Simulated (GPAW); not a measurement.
# Cost against accuracy in the optics of AgI (Iodargyrite)

Settings are changed, step by step, from a base run on AgI (Iodargyrite). The cell comes from an older database entry, whose edges can differ from later determinations, mostly by under a per cent.

Program: GPAW 26.7.0. Level of theory: DFT, PBE, plane-wave PAW (GPAW data sets), scalar-relativistic, RPA, optical limit. Results are calculated unless marked as measured.

The database entry behind the starting cell is an old determination (1935), so it need not match the best structure at ambient conditions.

## 1. Starting point

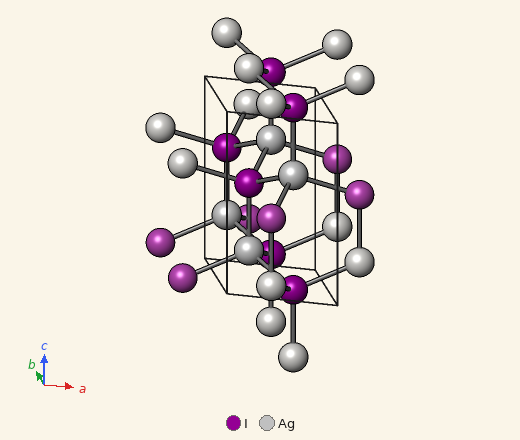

Start, viewed from a free direction; iodine purple, silver light grey. 1×2×1 cells are drawn. Some periodic images of atoms are drawn too.

## 2. Ground state

First the ground state: is it a metal or has it a gap?

This step: DFT, PBE, plane-wave PAW (GPAW data sets), scalar-relativistic, ground state (GPAW 26.7.0).

File gs.py:

```python
from ase import Atoms
from ase.dft.bandgap import bandgap
from gpaw import GPAW, PW, FermiDirac

atoms = Atoms(['I', 'I', 'Ag', 'Ag'],
              cell=[[4.590000000000, 0.000000000000, 0.000000000000],
                    [-2.295000000000, 3.975056603400, 0.000000000000],
                    [0.000000000000, 0.000000000000, 7.520000000000]],
              scaled_positions=[[0.333333333300, 0.666666666700, 0.500000000000],
                                [0.666666666700, 0.333333333300, 0.000000000000],
                                [0.333333333300, 0.666666666700, 0.130000000000],
                                [0.666666666700, 0.333333333300, 0.630000000000]],
              pbc=[True, True, True])
atoms.calc = GPAW(mode=PW(500), xc='PBE', kpts={'size': (6, 6, 3), 'gamma': True},
                  occupations=FermiDirac(0.05), maxiter=150, txt='gs.txt')
print('energy (eV)', atoms.get_potential_energy())
print('Fermi level (eV)', atoms.calc.get_fermi_level())
print('valence electrons', atoms.calc.get_number_of_electrons())
print('gap (eV)', bandgap(atoms.calc, output=None)[0])
print('direct gap (eV)', bandgap(atoms.calc, direct=True, output=None)[0])
atoms.calc.write('gs.gpw')
```

Launch:

```bash
$ OMP_NUM_THREADS=1 python gs.py
```

Numbers of over 12 decimals in the logs are rounded to 6 here.

The log of the run:

```text
__  _  _
 | _ |_)|_||  |
 |__||  | ||/\| - 26.7.0

Versions:
  Python: 3.12.14
  ASE:    3.29.0
  Numpy:  2.5.5
  Scipy:  1.18.1
  Libxc:  7.0.0

Input parameters:
  mode=PW(ecut=500.0),
  kpts=MonkhorstPack(size=(6, 6, 3), gamma=True),
  maxiter=150,
  occupations=Occupations(name='fermi-dirac', width=0.05, fixmagmom=False),
  xc=XC(name='PBE')

Diagonalizing LCAO Hamiltonian
Converting LCAO to pw mode

            Ag
[...]
|         16 |         0.022 |     2.000 |
|         17 |         0.022 |     2.000 |
[...]
|         30 |         9.726 |     0.000 |
|         31 |        10.374 |     0.000 |

Gap: 1.374 eV
Transition (v -> c):
  (s=0, k=0, n=23, [0.00, 0.00, 0.00]) -> (s=0, k=0, n=24, [0.00, 0.00, 0.00])
No difference between direct/indirect transitions

--- standard output ---
energy (eV) -9.712123
Fermi level (eV) 3.729205
valence electrons 48.0
gap (eV) 1.373721
direct gap (eV) 1.373721
[key lines of the parts left out:]
Converged in 8 steps
Free energy:      -9.712123
dipole moment: (0.000021, 0.000036, -39.886047)  # |e|*Ang
```

The job ended after 30 s (1 thread of Arm Neoverse V1, shared host; peak memory 0.2 GiB).

Numbers from this step:

| Quantity | Value |
| --- | --- |
| energy | -9.712 eV |
| Fermi energy | 3.729 eV |
| gap on the k-mesh | 1.374 eV |
| direct gap on the mesh | 1.374 eV |
| electrons | 48 |

There is a gap, 1.37 eV on this mesh (points off the mesh can give less), so no carriers' term is needed.

## 3. Bands for the response

The response needs many more empty bands than the density does.

This step: DFT, PBE, plane-wave PAW (GPAW data sets), scalar-relativistic, bands at fixed density (GPAW 26.7.0).

File nscf.py:

```python
from ase.dft.bandgap import bandgap
from gpaw import GPAW, FermiDirac

calc = GPAW('gs.gpw').fixed_density(kpts={'size': (9, 9, 4), 'gamma': True}, nbands=126, convergence={'bands': 120},
                                    occupations=FermiDirac(0.001), txt='nscf.txt')
print('gap (eV)', bandgap(calc, output=None)[0])
print('direct gap (eV)', bandgap(calc, direct=True, output=None)[0])
print('top band over the Fermi level (eV)', min(calc.get_eigenvalues(kpt=k)[119] for k in range(len(calc.get_ibz_k_points()))) - calc.get_fermi_level())
calc.write('full.gpw', mode='all')
```

Launch:

```bash
$ OMP_NUM_THREADS=1 python nscf.py
```

The log of the run:

```text
Diagonalizing LCAO Hamiltonian
Converting LCAO to pw mode
convergence criteria:
- Maximum integral of absolute [eigenst]ate change: 4e-08 eV^2 / valence electron
maximum number of iterations: 150

SCF iterations
|iter     |      energy | eigst |  dens |
|iter:   1||             | +3.83 |       |
|iter:   2||             | +2.63 |       |
|iter:   3||             | +1.68 |       |
[...]
|iter:  21||             | -7.10 |       |
|iter:  22||             | -7.30 |       |
|iter:  23||             | -7.45c|       |
SCF steps: 23
  __  _  _
 | _ |_)|_||  |
 |__||  | ||/\| - 26.7.0

Versions:
  Python: 3.12.14
  ASE:    3.29.0
  Numpy:  2.5.5
  Scipy:  1.18.1
  Libxc:  7.0.0

Input parameters:
  mode=PW(ecut=500.0),
  convergence={'bands': 120},
  gpts=array([24, 24, 40]),
  kpts=MonkhorstPack(size=(9, 9, 4), gamma=True),
  maxiter=150,
  nbands=126,
  occupations=Occupations(name='fermi-dirac', width=0.001, fixmagmom=False),
  parallel={},
  xc=XC(name='PBE')

--- standard output ---
gap (eV) 1.373721
direct gap (eV) 1.373721
top band over the Fermi level (eV) 38.904731
```

The job ended after 13 min (1 thread; peak memory 0.52 GiB).

## 4. Dielectric function, RPA

Local fields let the induced charge screen the field inside the cell, which as a rule lowers ε, most along directions where the density is uneven.

This step: DFT, PBE, plane-wave PAW (GPAW data sets), scalar-relativistic, RPA, optical limit (GPAW 26.7.0).

File df.py:

```python
from gpaw.response.df import DielectricFunction

df = DielectricFunction('full.gpw', frequencies={'type': 'nonlinear', 'domega0': 0.03, 'omega2': 8},
                        ecut=50,
                        eta=0.15,
                        nbands=120,
                        txt='df.txt')
for direction in ['x', 'z']:
    df.get_dielectric_function(xc='RPA', direction=direction, filename=f'df_{direction}.csv')
```

Launch:

```bash
$ OMP_NUM_THREADS=1 python df.py
```

The log of the run:

```text
Using integrator: PointIntegrator
NonLinearFrequencyDescriptor(from 0.000 to 98.221 eV, 539 points)
Nonperiodic BCs:  [False False False]
Using integrator: PointIntegrator
NonLinearFrequencyDescriptor(from 0.000 to 98.221 eV, 539 points)
Nonperiodic BCs:  [False False False]

Calculating chi0 body with:
    Ground state adapter containing:
    Number of spins: 1
    Number of kpoints: 324
    Number of irreducible kpoints: 43
    Number of completely occupied states: 24
    Number of partially occupied states: 24

    Linear response parametrization:
    q_c: [0.0, 0.0, 0.0]
[...]
Calculating chi0 optical extensions with:
    Ground state adapter containing:
    Number of spins: 1
    Number of kpoints: 324
    Number of irreducible kpoints: 43
    Number of completely occupied states: 24
    Number of partially occupied states: 24

    Linear response parametrization:
    Number of frequency points: 539
    Planewave cutoff: 50.0
    Number of bands: 120
    Number of planewaves: 111
    Broadening (eta): 0.15
Integrating chi0 head and wings.

Symmetries of q_c:
    Direct symmetries (Uq -> q): 6
    Indirect symmetries (TUq -> q): 6
In total 12 allowed symmetries.

43 groups of equivalent kpoints. 86.728395% reduction.

Integral kind: spectral function wings
```

It took 1.8 min on 1 thread; peak memory 0.57 GiB.

Read-outs, printed or worked out from the files:

* electronic dielectric constant ε∞, mean over x, y and z (by symmetry where fewer were run): 4.935
* main peak of Im epsilon, first axis: 6.094 eV

The Im ε has structure finer than the step of the table below, so its rows give means over 0.5 eV, whole bins alone (the curve runs from 0 to 14.0 eV). Peaks (eV: height): E ∥ x 4.70: 4.28, 6.07: 5.43; E ∥ z 1.99: 2.08, 3.85: 4.60, 4.93: 6.24, 6.23: 6.16, 7.21: 4.89.

Values under the direct gap are tails of Lorentzian lines. Im ε against photon energy; means over each step:

```csv
photon energy (eV),E ∥ x,E ∥ z
0.5,0.0467,0.0511
1.0,0.201,0.203
1.5,0.596,0.723
2.0,1.02,1.41
2.5,1.42,1.18
3.0,1.64,1.72
3.5,2.70,2.64
4.0,3.71,4.10
4.5,4.01,4.70
5.0,3.73,4.92
5.5,3.89,3.28
6.0,4.99,5.06
6.5,4.52,4.59
7.0,4.50,4.55
7.5,4.27,4.37
8.0,3.93,3.98
8.5,2.91,2.87
9.0,2.64,2.77
9.5,2.11,2.35
10.0,1.78,1.72
10.5,1.63,1.68
11.0,1.35,1.19
11.5,1.24,1.09
12.0,0.991,0.955
12.5,0.886,0.901
13.0,0.839,0.875
13.5,0.762,0.737
```

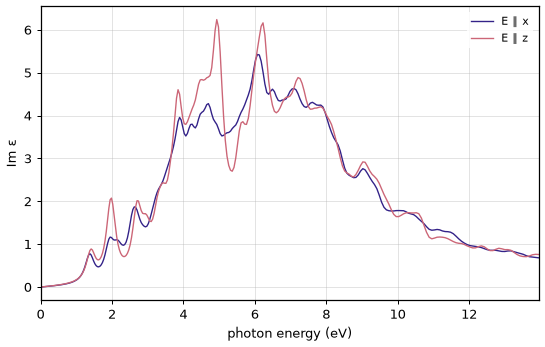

Im ε, plotted against photon energy.

## 5. Scissors of 0.4 eV

The gap is opened by hand; the transitions move up and the static response falls.

df.py: that of step 4 with these lines changed.

```diff
@@ -6,2 +6,3 @@
                         nbands=120,
+                        eshift=0.4,
                         txt='df.txt')
```

Launch:

```bash
$ OMP_NUM_THREADS=1 python df.py
```

The log of the run:

```text
Using integrator: PointIntegrator
NonLinearFrequencyDescriptor(from 0.000 to 98.221 eV, 539 points)
Nonperiodic BCs:  [False False False]
Using integrator: PointIntegrator
NonLinearFrequencyDescriptor(from 0.000 to 98.221 eV, 539 points)
Nonperiodic BCs:  [False False False]

Calculating chi0 body with:
    Ground state adapter containing:
    Number of spins: 1
    Number of kpoints: 324
    Number of irreducible kpoints: 43
    Number of completely occupied states: 24
    Number of partially occupied states: 24

    Linear response parametrization:
    q_c: [0.0, 0.0, 0.0]
[...]
Calculating chi0 optical extensions with:
    Ground state adapter containing:
    Number of spins: 1
    Number of kpoints: 324
    Number of irreducible kpoints: 43
    Number of completely occupied states: 24
    Number of partially occupied states: 24

    Linear response parametrization:
    Number of frequency points: 539
    Planewave cutoff: 50.0
    Number of bands: 120
    Number of planewaves: 111
    Broadening (eta): 0.15
Integrating chi0 head and wings.

Symmetries of q_c:
    Direct symmetries (Uq -> q): 6
    Indirect symmetries (TUq -> q): 6
In total 12 allowed symmetries.

43 groups of equivalent kpoints. 86.728395% reduction.

Integral kind: spectral function wings
```

Run time: 1.9 min. Hardware: 1 thread; peak memory 0.57 GiB.

This step gave:

- electronic dielectric constant ε∞, mean over x, y and z (by symmetry where fewer were run): 4.634
- main peak of Im epsilon, first axis: 6.495 eV

The runs together, line E ∥ x. Table of Im ε, E ∥ x by photon energy; read off at these points:

```csv
photon energy (eV),base run,scissors of 0.4 eV
0.00,0,0
0.50,0.0447,0.0272
1.00,0.162,0.0698
1.50,0.583,0.245
2.00,1.14,0.482
2.50,1.45,1.11
2.62,1.86,1.05
3.00,1.45,1.84
3.50,2.66,1.71
4.00,3.66,2.93
4.50,4.06,3.58
4.70,4.28,3.73
5.00,3.65,4.18
5.50,3.84,3.54
6.00,5.21,4.05
6.07,5.42,4.16
6.50,4.61,5.44
7.00,4.58,4.46
7.50,4.23,4.64
8.00,3.98,4.31
8.50,2.82,3.74
9.00,2.74,2.66
9.50,2.10,2.73
10.00,1.78,1.90
10.50,1.66,1.80
11.00,1.33,1.59
11.50,1.27,1.35
12.00,0.974,1.22
12.50,0.874,0.963
13.00,0.830,0.863
13.50,0.768,0.848
```

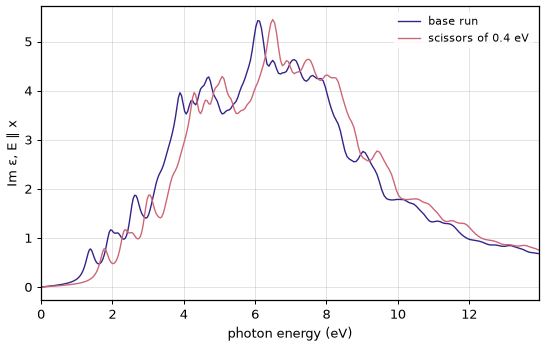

Im ε, E ∥ x, plotted against photon energy.

ε∞ goes from 4.93 to 4.63 and the main peak goes from 6.09 to 6.49 eV, at about the same cost with the bands' step included (this step alone took 1.9 min, against 1.8 min).

## 6. Scissors of 0.8 eV

A scissors shift moves all empty bands up rigidly, as a cheap stand-in for the quasiparticle correction.

df.py: that of step 5 with these lines changed.

```diff
@@ -6,3 +6,3 @@
                         nbands=120,
-                        eshift=0.4,
+                        eshift=0.8,
                         txt='df.txt')
```

Launch:

```bash
$ OMP_NUM_THREADS=1 python df.py
```

The log of the run:

```text
Using integrator: PointIntegrator
NonLinearFrequencyDescriptor(from 0.000 to 98.221 eV, 539 points)
Nonperiodic BCs:  [False False False]
Using integrator: PointIntegrator
NonLinearFrequencyDescriptor(from 0.000 to 98.221 eV, 539 points)
Nonperiodic BCs:  [False False False]

Calculating chi0 body with:
    Ground state adapter containing:
    Number of spins: 1
    Number of kpoints: 324
    Number of irreducible kpoints: 43
    Number of completely occupied states: 24
    Number of partially occupied states: 24

    Linear response parametrization:
    q_c: [0.0, 0.0, 0.0]
[...]
Calculating chi0 optical extensions with:
    Ground state adapter containing:
    Number of spins: 1
    Number of kpoints: 324
    Number of irreducible kpoints: 43
    Number of completely occupied states: 24
    Number of partially occupied states: 24

    Linear response parametrization:
    Number of frequency points: 539
    Planewave cutoff: 50.0
    Number of bands: 120
    Number of planewaves: 111
    Broadening (eta): 0.15
Integrating chi0 head and wings.

Symmetries of q_c:
    Direct symmetries (Uq -> q): 6
    Indirect symmetries (TUq -> q): 6
In total 12 allowed symmetries.

43 groups of equivalent kpoints. 86.728395% reduction.

Integral kind: spectral function wings
```

Elapsed: 1.9 min, on 1 thread; peak memory 0.57 GiB.

This step gave:

```
electronic dielectric constant ε∞, mean over x, y and z (by symmetry where fewer were run) : 4.389
main peak of Im epsilon, first axis                                                        : 6.895 eV
```

The runs together, line E ∥ x. Im ε, E ∥ x against photon energy; read off at these points:

```csv
photon energy (eV),base run,scissors of 0.8 eV
0.00,0,0
0.50,0.0447,0.0188
1.00,0.162,0.0433
1.50,0.583,0.0914
2.00,1.14,0.395
2.50,1.45,0.534
2.62,1.86,0.818
3.00,1.45,1.07
3.50,2.66,1.80
4.00,3.66,2.04
4.50,4.06,3.22
4.70,4.28,3.96
5.00,3.65,3.80
5.50,3.84,4.27
6.00,5.21,3.60
6.07,5.42,3.62
6.50,4.61,4.23
6.87,4.39,5.43
7.00,4.58,5.17
7.50,4.23,4.36
8.00,3.98,4.54
8.50,2.82,4.29
9.00,2.74,3.54
9.50,2.10,2.61
10.00,1.78,2.61
10.50,1.66,1.82
11.00,1.33,1.78
11.50,1.27,1.52
12.00,0.974,1.34
12.50,0.874,1.14
13.00,0.830,0.956
13.50,0.768,0.870
```

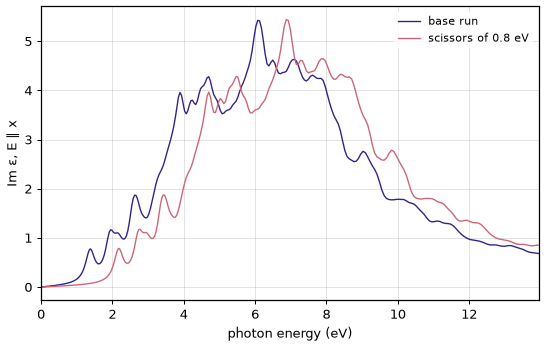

Im ε, E ∥ x, plotted against photon energy.

ε∞ goes from 4.93 to 4.39 and the main peak goes from 6.09 to 6.89 eV, at about the same cost with the bands' step included (this step alone took 1.9 min, against 1.8 min).

## 7. Scissors of 1.2 eV

df.py: that of step 6 with these lines changed.

```diff
@@ -6,3 +6,3 @@
                         nbands=120,
-                        eshift=0.8,
+                        eshift=1.2,
                         txt='df.txt')
```

Launch:

```bash
$ OMP_NUM_THREADS=1 python df.py
```

The log of the run:

```text
Using integrator: PointIntegrator
NonLinearFrequencyDescriptor(from 0.000 to 98.221 eV, 539 points)
Nonperiodic BCs:  [False False False]
Using integrator: PointIntegrator
NonLinearFrequencyDescriptor(from 0.000 to 98.221 eV, 539 points)
Nonperiodic BCs:  [False False False]

Calculating chi0 body with:
    Ground state adapter containing:
    Number of spins: 1
    Number of kpoints: 324
    Number of irreducible kpoints: 43
    Number of completely occupied states: 24
    Number of partially occupied states: 24

    Linear response parametrization:
    q_c: [0.0, 0.0, 0.0]
[...]
Calculating chi0 optical extensions with:
    Ground state adapter containing:
    Number of spins: 1
    Number of kpoints: 324
    Number of irreducible kpoints: 43
    Number of completely occupied states: 24
    Number of partially occupied states: 24

    Linear response parametrization:
    Number of frequency points: 539
    Planewave cutoff: 50.0
    Number of bands: 120
    Number of planewaves: 111
    Broadening (eta): 0.15
Integrating chi0 head and wings.

Symmetries of q_c:
    Direct symmetries (Uq -> q): 6
    Indirect symmetries (TUq -> q): 6
In total 12 allowed symmetries.

43 groups of equivalent kpoints. 86.728395% reduction.

Integral kind: spectral function wings
```

Wall time 1.9 min (1 thread); peak memory 0.57 GiB.

Numbers from this step:

| Quantity | Value |
| --- | --- |
| electronic dielectric constant ε∞, mean over x, y and z (by symmetry where fewer were run) | 4.183 |
| main peak of Im epsilon, first axis | 7.293 eV |

The runs together, line E ∥ x. The Im ε, E ∥ x by photon energy; read off at these points:

```csv
photon energy (eV),base run,scissors of 1.2 eV
0.0,0,0
1.0,0.162,0.0306
2.0,1.14,0.115
2.6,1.83,0.776
3.0,1.45,0.757
4.0,3.66,1.56
4.7,4.28,2.67
5.0,3.65,3.65
6.0,5.21,4.04
7.0,4.58,4.47
7.3,4.32,5.43
8.0,3.98,4.39
9.0,2.74,4.29
10.0,1.78,2.60
11.0,1.33,1.80
12.0,0.974,1.44
13.0,0.830,1.08
```

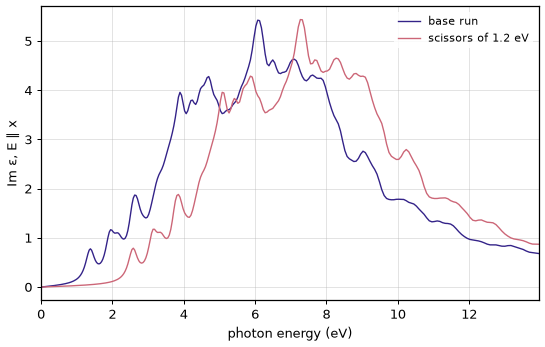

Im ε, E ∥ x, plotted against photon energy.

ε∞ goes from 4.93 to 4.18 and the main peak goes from 6.09 to 7.29 eV, at about the same cost with the bands' step included (this step alone took 1.9 min, against 1.8 min).

## 8. Scissors of 1.6 eV

df.py: that of step 7 with these lines changed.

```diff
@@ -6,3 +6,3 @@
                         nbands=120,
-                        eshift=1.2,
+                        eshift=1.6,
                         txt='df.txt')
```

Launch:

```bash
$ OMP_NUM_THREADS=1 python df.py
```

The log of the run:

```text
Using integrator: PointIntegrator
NonLinearFrequencyDescriptor(from 0.000 to 98.221 eV, 539 points)
Nonperiodic BCs:  [False False False]
Using integrator: PointIntegrator
NonLinearFrequencyDescriptor(from 0.000 to 98.221 eV, 539 points)
Nonperiodic BCs:  [False False False]

Calculating chi0 body with:
    Ground state adapter containing:
    Number of spins: 1
    Number of kpoints: 324
    Number of irreducible kpoints: 43
    Number of completely occupied states: 24
    Number of partially occupied states: 24

    Linear response parametrization:
    q_c: [0.0, 0.0, 0.0]
[...]
Calculating chi0 optical extensions with:
    Ground state adapter containing:
    Number of spins: 1
    Number of kpoints: 324
    Number of irreducible kpoints: 43
    Number of completely occupied states: 24
    Number of partially occupied states: 24

    Linear response parametrization:
    Number of frequency points: 539
    Planewave cutoff: 50.0
    Number of bands: 120
    Number of planewaves: 111
    Broadening (eta): 0.15
Integrating chi0 head and wings.

Symmetries of q_c:
    Direct symmetries (Uq -> q): 6
    Indirect symmetries (TUq -> q): 6
In total 12 allowed symmetries.

43 groups of equivalent kpoints. 86.728395% reduction.

Integral kind: spectral function wings
```

Run time: 1.8 min. Hardware: 1 thread; peak memory 0.57 GiB.

This step gave:

- electronic dielectric constant ε∞, mean over x, y and z (by symmetry where fewer were run): 4.004
- main peak of Im epsilon, first axis: 7.694 eV

[end of part 1 of 2]

[Machine, clock and banner lines and Python warnings are left out of the logs.]

[Logs are printed without paths, hosts, clocks, repeated set-up lines and the standing remarks that a program may print on its own settings, such as how far it seeks lower states.]

[Hosts, paths, dates, database ids (printed as entryN), source tags and the programs' standing remarks are cut or masked in the printed files.]
